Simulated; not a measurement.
**C2H9NSi: molecular dynamics**

System: C2H9NSi (SiH2Me(NHMe)).
Method: UKS BLYP-d4/def2-SVP.

The geometry comes from this level: PBE0-D4/def2-SVP. Figures and captions count atoms from 1; the log counts them from 0 in places.

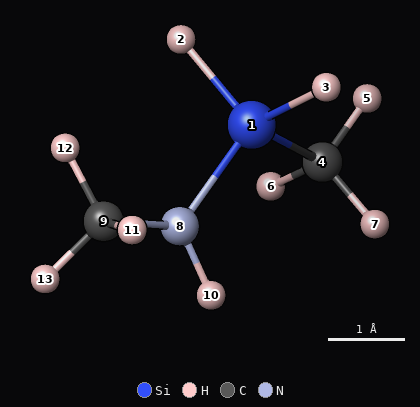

*The structure as given in the input (ball-and-stick view, seen at a tilt; atoms are numbered from 1 in the order of the input).*

Bond lengths as drawn: C–H 1.10 to 1.11 Å, C–N 1.44 Å, C–Si 1.87 Å, H–N 1.01 Å, H–Si 1.50 to 1.51 Å and N–Si 1.73 Å.

### Input
```yaml
crystal:
  periodic: [false, false, false]
  atoms:
    - {symbol: Si, position_ang: [0.566130, 0.597373, 0.231847]}
    - {symbol: H, position_ang: [0.799264, 0.508893, 1.709033]}
    - {symbol: H, position_ang: [1.926519, 0.701372, -0.407778]}
    - {symbol: C, position_ang: [-0.410776, 2.129595, -0.226305]}
    - {symbol: H, position_ang: [0.128680, 3.038570, 0.082063]}
    - {symbol: H, position_ang: [-1.397163, 2.127813, 0.261541]}
    - {symbol: H, position_ang: [-0.563898, 2.190230, -1.315681]}
    - {symbol: N, position_ang: [-0.350550, -0.800916, -0.229200]}
    - {symbol: C, position_ang: [-0.022932, -2.152652, 0.151813]}
    - {symbol: H, position_ang: [-0.870740, -0.738668, -1.098163]}
    - {symbol: H, position_ang: [0.711063, -2.651438, -0.512556]}
    - {symbol: H, position_ang: [0.407444, -2.160113, 1.166522]}
    - {symbol: H, position_ang: [-0.923043, -2.790050, 0.186853]}
basis:
  gaussian: {orbitals: def2-SVP}
magnetization: {spin_polarized: true, initial_magnetization: 0}
hamiltonian: {xc: {name: BLYP}, dispersion: d4}
md: {timestep: 0.5 fs, n_steps: 15, ensemble: nve, temperature: 1000, initial_velocities: maxwell_boltzmann, seed: 106}
scf: {omitted_lower_state_checks: [starts]}
```

Machine: 4 threads of Intel Xeon @ 2.60GHz, 23 GiB of memory available, shared host.

Run as:
```bash
dft run in.yaml --threads 4 --pin off --events-out ev --progress --plain --max-ram 3916MiB
```

### The program's output
```
Functional definition: BLYP
  name "BLYP"
  cite "Becke, Phys. Rev. A 38, 3098 (1988) doi:10.1103/PhysRevA.38.3098"
  cite "Lee, Yang & Parr, Phys. Rev. B 37, 785 (1988) doi:10.1103/PhysRevB.37.785"
  parameter beta = 0.0042
  parameter a = 0.04918
  parameter b = 0.132
  parameter c = 0.2533
  parameter d = 0.349
  exchange = b88_x(beta = beta)
  correlation = lyp_c(a = a, b = b, c = c, d = d)
these checks for a lower state are left out or cut short: starts
1206 factors; their error is unknown
mean field evaluation 1: about -11565.8832 eV, gradient 5.7e1 eV
mean field evaluation 2: about -11529.5141 eV, gradient 9.8e1 eV
mean field evaluation 4: about -11581.0576 eV, gradient 8.3e0 eV
mean field evaluation 8: about -11581.3686 eV, gradient 3.1e-1 eV
mean field evaluation 16: about -11581.2987 eV, gradient 5.7e-4 eV
mean field -11581.29873528 eV, -425.6048784352 hartree, gradient 2.0e-5 eV, S^2 0.000000; 0 other end points of the search recorded, 0 dependent functions left out
the calculation of the forces begins
reference -11581.29908351 eV, -425.6048912326 hartree; 21, 21 occupied and 84, 84 virtual orbitals, 1206 factors
md step     0: t =     0.00 fs  T =  1000.0 K  F+E_penalty+E_count = -11581.80678921 eV  E_kin = 1.421860 eV  conserved = -11580.38492922 eV  (30 SCF iters)
these checks for a lower state are left out or cut short: starts, cluster_reference, orbital_swaps, neighbouring_geometries, increment
1206 factors; their error is unknown
mean field -11581.25461199 eV, -425.6032569342 hartree, gradient 1.3e-5 eV, S^2 0.000000; 0 other end points of the search recorded, 0 dependent functions left out
[... from here on the field's lines of each further geometry are left out, up to the last ...]
md step     1: t =     0.50 fs  T =   969.5 K  F+E_penalty+E_count = -11581.76311426 eV  E_kin = 1.378472 eV  conserved = -11580.38464261 eV  (30 SCF iters, 3 dispersion substeps)
md step     2: t =     1.00 fs  T =   895.4 K  F+E_penalty+E_count = -11581.65662015 eV  E_kin = 1.273198 eV  conserved = -11580.38342211 eV  (30 SCF iters, 3 dispersion substeps)
md step     3: t =     1.50 fs  T =   791.8 K  F+E_penalty+E_count = -11581.50741528 eV  E_kin = 1.125834 eV  conserved = -11580.38158092 eV  (31 SCF iters, 3 dispersion substeps)
md step     4: t =     2.00 fs  T =   679.0 K  F+E_penalty+E_count = -11581.34504143 eV  E_kin = 0.965380 eV  conserved = -11580.37966094 eV  (31 SCF iters, 3 dispersion substeps)
md step     5: t =     2.50 fs  T =   578.0 K  F+E_penalty+E_count = -11581.20002083 eV  E_kin = 0.821778 eV  conserved = -11580.37824316 eV  (31 SCF iters, 3 dispersion substeps)
md step     6: t =     3.00 fs  T =   504.4 K  F+E_penalty+E_count = -11581.09489790 eV  E_kin = 0.717186 eV  conserved = -11580.37771183 eV  (32 SCF iters, 3 dispersion substeps)
md step     7: t =     3.50 fs  T =   464.3 K  F+E_penalty+E_count = -11581.03831769 eV  E_kin = 0.660217 eV  conserved = -11580.37810062 eV  (31 SCF iters, 3 dispersion substeps)
md step     8: t =     4.00 fs  T =   453.8 K  F+E_penalty+E_count = -11581.02442374 eV  E_kin = 0.645308 eV  conserved = -11580.37911611 eV  (32 SCF iters, 3 dispersion substeps)
md step     9: t =     4.50 fs  T =   462.0 K  F+E_penalty+E_count = -11581.03725467 eV  E_kin = 0.656944 eV  conserved = -11580.38031108 eV  (32 SCF iters, 3 dispersion substeps)
md step    10: t =     5.00 fs  T =   475.6 K  F+E_penalty+E_count = -11581.05758378 eV  E_kin = 0.676294 eV  conserved = -11580.38129013 eV  (32 SCF iters, 3 dispersion substeps)
md step    11: t =     5.50 fs  T =   483.4 K  F+E_penalty+E_count = -11581.06913712 eV  E_kin = 0.687308 eV  conserved = -11580.38182872 eV  (32 SCF iters, 3 dispersion substeps)
md step    12: t =     6.00 fs  T =   478.6 K  F+E_penalty+E_count = -11581.06234952 eV  E_kin = 0.680481 eV  conserved = -11580.38186868 eV  (31 SCF iters, 3 dispersion substeps)
md step    13: t =     6.50 fs  T =   460.0 K  F+E_penalty+E_count = -11581.03557425 eV  E_kin = 0.654121 eV  conserved = -11580.38145358 eV  (32 SCF iters, 3 dispersion substeps)
md step    14: t =     7.00 fs  T =   431.8 K  F+E_penalty+E_count = -11580.99459517 eV  E_kin = 0.613913 eV  conserved = -11580.38068253 eV  (32 SCF iters, 3 dispersion substeps)
the calculation of the forces begins
reference -11580.44156139 eV, -425.5733778758 hartree; 21, 21 occupied and 84, 84 virtual orbitals, 1206 factors
these checks for a lower state are left out or cut short: starts
1206 factors; their error is unknown
mean field -11580.44120915 eV, -425.5733649313 hartree, gradient 1.5e-5 eV, S^2 0.000000; 0 other end points of the search recorded, 0 dependent functions left out
the calculation of the forces begins
reference -11580.44156139 eV, -425.5733778758 hartree; 21, 21 occupied and 84, 84 virtual orbitals, 1206 factors
md step    15: t =     7.50 fs  T =   401.8 K  F+E_penalty+E_count = -11580.95106428 eV  E_kin = 0.571343 eV  conserved = -11580.37972167 eV  (15 SCF iters, 3 dispersion substeps)
```

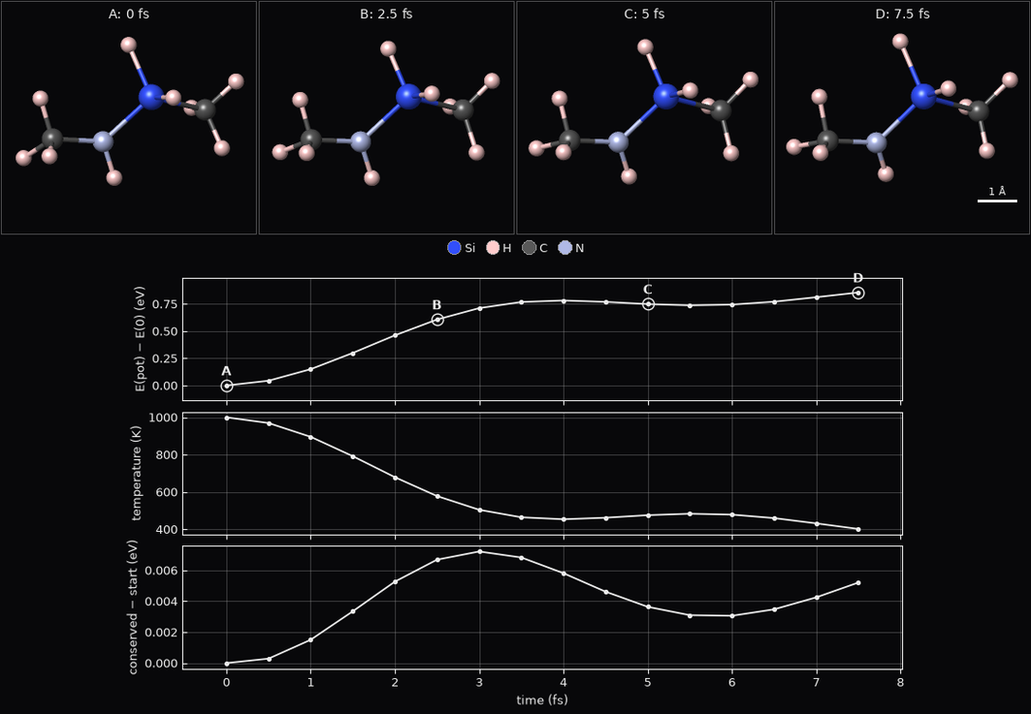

*Frames of the molecular dynamics (ball-and-stick, seen at a tilt) above the curves, on which the letters mark them.*

The trajectory kept here has 16 frames over 7.5 fs. The temperature starts at 1000 K, ranges from 402 to 1000 K and averages 456 K over the second half. The potential energy ends 0.856 eV above its first value. The conserved quantity stays within 0.0072 eV. After an unweighted best fit of the last frame on the first, the root-mean-square displacement is 0.16 Å, and H10 has moved furthest (0.28 Å).

```
Total energy: -11580.95141652 eV, -425.5921147063 hartree
Atom 0 at     0.591591     0.575715     0.250992 Å, force     0.079669     0.920180     1.146722 eV/Å
Atom 1 at     0.877447     0.482319     1.786776 Å, force    -0.429851    -0.088510    -0.714628 eV/Å
Atom 2 at     2.036888     0.815847    -0.209066 Å, force    -0.431079    -0.404082    -0.395730 eV/Å
Atom 3 at    -0.429620     2.122498    -0.264224 Å, force     0.603917     0.472212     2.764576 eV/Å
Atom 4 at     0.034604     3.101114     0.140265 Å, force    -0.058608    -1.016770    -1.299177 eV/Å
Atom 5 at    -1.402640     2.171539     0.266308 Å, force    -0.214154    -0.498968    -0.163555 eV/Å
Atom 6 at    -0.593992     1.963875    -1.309124 Å, force    -0.122639     0.724093    -1.429532 eV/Å
Atom 7 at    -0.381061    -0.798381    -0.249789 Å, force     0.819980     1.234975    -0.297914 eV/Å
Atom 8 at    -0.024308    -2.114740     0.092054 Å, force     1.372873    -1.873420     3.364951 eV/Å
Atom 9 at    -1.127118    -0.655576    -0.902723 Å, force    -0.605191     0.060877    -0.787818 eV/Å
Atom 10 at     0.845752    -2.709737    -0.442812 Å, force    -1.596993     0.784866     0.200484 eV/Å
Atom 11 at     0.383355    -1.989419     1.174282 Å, force     0.356347    -0.321366    -1.030912 eV/Å
Atom 12 at    -0.880659    -2.752327     0.484507 Å, force     0.225728     0.005914    -1.357466 eV/Å
Dipole moment:    -0.242585    -0.050089    -0.152531 e Å
Checks for a lower state left out: starts
```

### Trajectory as extended XYZ (Å, eV, eV/Å), 8 of the 16 frames kept, from step=0 to step=15
```
13
Properties=species:S:1:pos:R:3:forces:R:3 step=0 time_fs=0.0 energy=-11581.80679 temperature=1000.0
Si    0.5661    0.5974    0.2318    0.2566   0.0874   0.1093
H     0.7993    0.5089    1.7090    0.0198  -0.0142   0.1070
H     1.9265    0.7014   -0.4078    0.1338   0.0195  -0.0444
C    -0.4108    2.1296   -0.2263   -0.0151   0.0117   0.0064
H     0.1287    3.0386    0.0821    0.1221   0.2285   0.0681
H    -1.3972    2.1278    0.2615   -0.2421   0.0159   0.1079
H    -0.5639    2.1902   -1.3157   -0.0461   0.0255  -0.2621
N    -0.3505   -0.8009   -0.2292   -0.1447   0.2750   0.1031
C    -0.0229   -2.1527    0.1518    0.0355  -0.2723   0.0799
H    -0.8707   -0.7387   -1.0982   -0.2162   0.0183  -0.3554
H     0.7111   -2.6514   -0.5126    0.2032  -0.1738  -0.1655
H     0.4074   -2.1601    1.1665    0.1134  -0.0214   0.2408
H    -0.9230   -2.7900    0.1869   -0.2203  -0.2002   0.0050
13
Properties=species:S:1:pos:R:3:forces:R:3 step=2 time_fs=1.0 energy=-11581.65662 temperature=895.4
Si    0.5698    0.5939    0.2364   -0.0185   0.2698  -1.0374
H     0.8025    0.5116    1.6482    0.1675  -0.1091   1.3806
H     1.9438    0.7211   -0.3730    0.0818  -0.0326  -0.1447
C    -0.4108    2.1311   -0.2294   -0.7308  -0.7619  -0.8749
H     0.0958    3.0254    0.1023    0.5880   0.8521  -0.0015
H    -1.3992    2.1449    0.2718   -0.1026  -0.1461  -0.0898
H    -0.5753    2.1409   -1.3563    0.1342   0.2386   0.8511
N    -0.3529   -0.8032   -0.2291   -0.5319   0.6997  -0.6958
C    -0.0212   -2.1462    0.1390   -0.6478   0.0163   0.8112
H    -0.9203   -0.7246   -1.0866    0.1894  -0.0361   0.2122
H     0.7141   -2.6403   -0.4736    0.7534  -0.6667  -0.8993
H     0.3820   -2.1387    1.1472    0.5121   0.0346   0.8035
H    -0.9129   -2.7775    0.2519   -0.3949  -0.3585  -0.3151
13
Properties=species:S:1:pos:R:3:forces:R:3 step=4 time_fs=2.0 energy=-11581.34504 temperature=679.0
Si    0.5734    0.5904    0.2407   -0.2799   0.4675  -2.2220
H     0.8074    0.5133    1.6005    0.3262  -0.2049   2.6636
H     1.9618    0.7405   -0.3397    0.0063  -0.0886  -0.2325
C    -0.4115    2.1320   -0.2331   -1.2161  -1.3065  -1.3328
H     0.0684    3.0202    0.1225    0.8723   1.1958  -0.1176
H    -1.4022    2.1606    0.2811    0.0374  -0.3015  -0.2769
H    -0.5854    2.0938   -1.3890    0.2631   0.4954   1.5877
N    -0.3557   -0.8051   -0.2295   -0.8890   1.0878  -1.3499
C    -0.0201   -2.1398    0.1268   -1.2173   0.0291   1.4938
H    -0.9681   -0.7110   -1.0731    0.5752  -0.0977   0.6518
H     0.7243   -2.6353   -0.4431    1.0829  -0.9929  -1.3468
H     0.3615   -2.1170    1.1355    0.7925   0.0896   1.1064
H    -0.9065   -2.7682    0.3139   -0.3537  -0.3730  -0.6249
13
Properties=species:S:1:pos:R:3:forces:R:3 step=6 time_fs=3.0 energy=-11581.09490 temperature=504.4
Si    0.5770    0.5872    0.2442   -0.4356   0.6459  -2.8905
H     0.8153    0.5130    1.5780    0.4045  -0.2694   3.3999
H     1.9798    0.7590   -0.3085   -0.0882  -0.1496  -0.3022
C    -0.4131    2.1318   -0.2379   -1.3264  -1.3787  -1.2828
H     0.0491    3.0261    0.1415    0.8812   1.0629  -0.3594
H    -1.4050    2.1734    0.2878    0.1356  -0.4319  -0.4165
H    -0.5930    2.0515   -1.4067    0.3281   0.7346   1.9037
N    -0.3591   -0.8062   -0.2308   -1.0770   1.3922  -1.7115
C    -0.0199   -2.1334    0.1158   -1.2636  -0.3543   2.0758
H    -1.0105   -0.6982   -1.0535    0.8059  -0.1426   0.8279
H     0.7445   -2.6397   -0.4252    0.8926  -0.9430  -1.3167
H     0.3484   -2.0944    1.1340    0.8991   0.1087   0.9962
H    -0.9033   -2.7625    0.3700   -0.1562  -0.2749  -0.9238
13
Properties=species:S:1:pos:R:3:forces:R:3 step=9 time_fs=4.5 energy=-11581.03725 temperature=462.0
Si    0.5820    0.5827    0.2476   -0.3355   0.8197  -2.1583
H     0.8341    0.5077    1.6039    0.2234  -0.2640   2.7122
H     2.0050    0.7839   -0.2673   -0.2456  -0.2471  -0.3678
C    -0.4174    2.1297   -0.2468   -0.9169  -0.7819  -0.4372
H     0.0353    3.0522    0.1625    0.5402   0.2183  -0.8803
H    -1.4065    2.1847    0.2903    0.1625  -0.5523  -0.4930
H    -0.5986    2.0017   -1.3997    0.3090   0.9731   1.6435
N    -0.3655   -0.8060   -0.2350   -0.8882   1.6194  -1.6499
C    -0.0213   -2.1245    0.1026   -0.3892  -1.3168   2.7954
H    -1.0597   -0.6817   -1.0098    0.7178  -0.1442   0.5672
H     0.7885   -2.6617   -0.4205   -0.1606  -0.2880  -0.6812
H     0.3446   -2.0587    1.1481    0.7965   0.0299   0.2377
H    -0.9006   -2.7584    0.4367    0.1866  -0.0661  -1.2885
13
Properties=species:S:1:pos:R:3:forces:R:3 step=11 time_fs=5.5 energy=-11581.06914 temperature=483.4
Si    0.5852    0.5801    0.2489   -0.1349   0.8773  -0.9195
H     0.8495    0.5011    1.6547   -0.0288  -0.2101   1.4646
H     2.0191    0.7977   -0.2442   -0.3402  -0.3101  -0.3879
C    -0.4213    2.1274   -0.2533   -0.4452  -0.2596   0.4858
H     0.0331    3.0735    0.1666    0.2716  -0.3890  -1.1689
H    -1.4056    2.1857    0.2862    0.0924  -0.5754  -0.4459
H    -0.5986    1.9798   -1.3750    0.2170   1.0088   0.9623
N    -0.3705   -0.8045   -0.2392   -0.4230   1.5951  -1.2615
C    -0.0227   -2.1198    0.0965    0.3478  -1.8075   3.1689
H    -1.0839   -0.6724   -0.9736    0.3527  -0.0919   0.1153
H     0.8174   -2.6808   -0.4265   -0.8828   0.2081  -0.2419
H     0.3518   -2.0345    1.1615    0.6489  -0.0785  -0.3452
H    -0.8970   -2.7567    0.4663    0.3245   0.0329  -1.4260
13
Properties=species:S:1:pos:R:3:forces:R:3 step=13 time_fs=6.5 energy=-11581.03557 temperature=460.0
Si    0.5884    0.5777    0.2499    0.0285   0.9075   0.2810
H     0.8647    0.4924    1.7196   -0.2656  -0.1464   0.2232
H     2.0299    0.8085   -0.2247   -0.4070  -0.3644  -0.3950
C    -0.4255    2.1249   -0.2594    0.0877   0.1834   1.6206
H     0.0335    3.0912    0.1597    0.0637  -0.8218  -1.3163
H    -1.4039    2.1813    0.2778   -0.0412  -0.5554  -0.3282
H    -0.5966    1.9675   -1.3414    0.0624   0.9195  -0.1314
N    -0.3759   -0.8020   -0.2442    0.2240   1.4475  -0.7357
C    -0.0239   -2.1165    0.0929    0.9485  -1.9970   3.3795
H    -1.1047   -0.6639   -0.9362   -0.1647  -0.0096  -0.4112
H     0.8381   -2.6980   -0.4349   -1.3733   0.5773   0.0563
H     0.3652   -2.0110    1.1716    0.4947  -0.2026  -0.7904
H    -0.8904   -2.7548    0.4823    0.3423   0.0620  -1.4523
13
Properties=species:S:1:pos:R:3:forces:R:3 step=15 time_fs=7.5 energy=-11580.95106 temperature=401.8
Si    0.5916    0.5757    0.2510    0.0797   0.9202   1.1467
H     0.8774    0.4823    1.7868   -0.4299  -0.0885  -0.7146
H     2.0369    0.8158   -0.2091   -0.4311  -0.4041  -0.3957
C    -0.4296    2.1225   -0.2642    0.6039   0.4722   2.7646
H     0.0346    3.1011    0.1403   -0.0586  -1.0168  -1.2992
H    -1.4026    2.1715    0.2663   -0.2142  -0.4990  -0.1636
H    -0.5940    1.9639   -1.3091   -0.1226   0.7241  -1.4295
N    -0.3811   -0.7984   -0.2498    0.8200   1.2350  -0.2979
C    -0.0243   -2.1147    0.0921    1.3729  -1.8734   3.3650
H    -1.1271   -0.6556   -0.9027   -0.6052   0.0609  -0.7878
H     0.8458   -2.7097   -0.4428   -1.5970   0.7849   0.2005
H     0.3834   -1.9894    1.1743    0.3563  -0.3214  -1.0309
H    -0.8807   -2.7523    0.4845    0.2257   0.0059  -1.3575
```

### Key numbers

```tsv
quantity	value
outcome	finished
mean temperature over the second half	456 K
trajectory	15 steps, 7.5 fs
ensemble	nve
temperature in the input	1000 K
time step	0.5 fs
potential energy (last step)	−11580.9514 eV
mean-field energy (last step)	−11580.4416 eV
dispersion energy (last step)	−0.5099 eV
SCF solution under orbital rotations (last step)	stable
largest force (length of the vector) (last step)	4.089 eV/Å
dipole moment (last step)	1.40 D
wall time	21 s (CPU time 76 s)
peak memory	0.4 GiB
```

### Remarks

So short a trajectory is not equilibrated.
